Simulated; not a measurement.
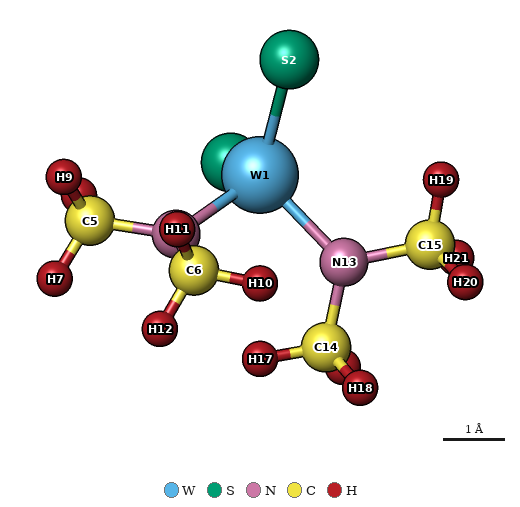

The input geometry (ball-and-stick view, seen at a tilt; atoms are numbered from 1 in the order of the input). Sticks mark near contacts.

Single-point calculation of C₄H₁₂N₂S₂W (charge −1)

- system: C₄H₁₂N₂S₂W (WS2(NMe2)2), charge −1, multiplicity 2
- method: UKS PBE-D4/def2-TZVP

The geometry comes from this level: PBE-D4/def2-SVP.

The input
```yaml
crystal:
  periodic: [false, false, false]
  atoms:
    - {symbol: W, position_ang: [1.169646, 0.007490, 0.843595]}
    - {symbol: S, position_ang: [1.089183, 0.588901, 2.981124]}
    - {symbol: S, position_ang: [3.177382, -0.561519, 0.095970]}
    - {symbol: N, position_ang: [0.253899, 1.426438, -0.228133]}
    - {symbol: C, position_ang: [0.968252, 2.579536, -0.732605]}
    - {symbol: C, position_ang: [-1.177065, 1.639327, -0.174504]}
    - {symbol: H, position_ang: [0.607205, 2.866837, -1.755114]}
    - {symbol: H, position_ang: [2.050829, 2.355451, -0.798765]}
    - {symbol: H, position_ang: [0.841854, 3.483106, -0.079035]}
    - {symbol: H, position_ang: [-1.691079, 0.713544, 0.154240]}
    - {symbol: H, position_ang: [-1.454849, 2.451402, 0.547887]}
    - {symbol: H, position_ang: [-1.593385, 1.935694, -1.174432]}
    - {symbol: N, position_ang: [-0.123621, -1.426240, 0.321239]}
    - {symbol: C, position_ang: [-0.524934, -1.649349, -1.051668]}
    - {symbol: C, position_ang: [-0.367059, -2.576660, 1.164726]}
    - {symbol: H, position_ang: [0.078050, -2.459619, -1.539931]}
    - {symbol: H, position_ang: [-0.383174, -0.725586, -1.648315]}
    - {symbol: H, position_ang: [-1.603083, -1.954181, -1.127863]}
    - {symbol: H, position_ang: [-0.087945, -2.345009, 2.211127]}
    - {symbol: H, position_ang: [-1.449162, -2.871882, 1.148357]}
    - {symbol: H, position_ang: [0.219068, -3.477679, 0.842099]}
basis:
  gaussian: {orbitals: def2-TZVP, initial_orbitals: start.molden}
total_charge: -1
magnetization: {spin_polarized: true, initial_magnetization: 1}
hamiltonian: {xc: pbe, dispersion: d4}
scf: {omitted_lower_state_checks: [starts]}
output: {orbitals: {seedname: orbitals}}
```

Command:
```bash
dft run in.yaml --threads 2 --pin off --events-out ev --progress --plain --max-ram 20480MiB --backend cuda --devices 0, --max-vram 18GiB
```

What the program printed
```
Functional definition: PBE
  name "PBE"
  cite "Perdew, Burke & Ernzerhof, Phys. Rev. Lett. 77, 3865 (1996) doi:10.1103/PhysRevLett.77.3865"
  parent pbe
  parameter kappa = 0.804
  parameter beta = 0.06672455060314922
  exchange = pbe_x(kappa = kappa, mu = beta*pi^2/3)
  correlation = pbe_c(beta = beta)
these checks for a lower state are left out or cut short: starts
2404 factors; their error is unknown
mean field evaluation 1: about -30811.5533 eV, gradient 1.1e1 eV
mean field evaluation 2: about -30811.8011 eV, gradient 3.3e-1 eV
mean field evaluation 4: about -30811.7483 eV, gradient 5.6e-3 eV
mean field evaluation 8: about -30811.7483 eV, gradient 8.3e-6 eV
mean field -30811.74825619 eV, -1132.3108634617 hartree, gradient 8.3e-6 eV, S^2 0.754566; 0 other end points of the search recorded, 0 dependent functions left out
reference -30811.74831372 eV, -1132.3108655761 hartree; 49, 48 occupied and 323, 324 virtual orbitals, 2404 factors
Total energy: -30812.51698666 eV, -1132.3391137857 hartree
Checks for a lower state left out: starts
```

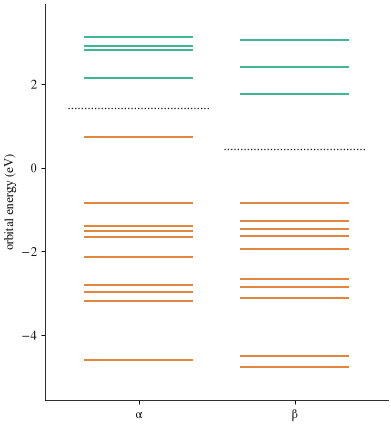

Orbital energies near the frontier for α and β spins; the dotted line parts filled from empty levels, and levels within 0.02 eV of each other stand side by side. α: highest filled 0.73 eV, lowest empty 2.13 eV, 1.40 eV apart; β: highest filled −0.84 eV, lowest empty 1.75 eV, 2.59 eV apart.

Key numbers

```json
{"quantity": "outcome", "value": "converged"}
{"quantity": "total energy", "value": "−30812.5170 eV"}
{"quantity": "mean-field energy", "value": "−30811.7483 eV"}
{"quantity": "dispersion energy", "value": "−0.7687 eV"}
{"quantity": "⟨S²⟩", "value": "0.755"}
{"quantity": "SCF solution under orbital rotations", "value": "stable"}
{"quantity": "HOMO (either spin)", "value": "0.73 eV"}
{"quantity": "LUMO (either spin)", "value": "1.75 eV"}
{"quantity": "hardware", "value": "2 CPU threads and a GPU, shared host"}
{"quantity": "wall time", "value": "7.5 s (CPU time 8.9 s)"}
{"quantity": "peak memory", "value": "0.98 GiB"}
```

The highest filled orbital lies above zero: either the extra electron isn't bound at this level, or the self-interaction error of the functional lifts the level.

Hardware used: one NVIDIA H100 GPU, with 2 threads of AMD EPYC 7R13. The machine and GPU were shared, and the program was a development build.
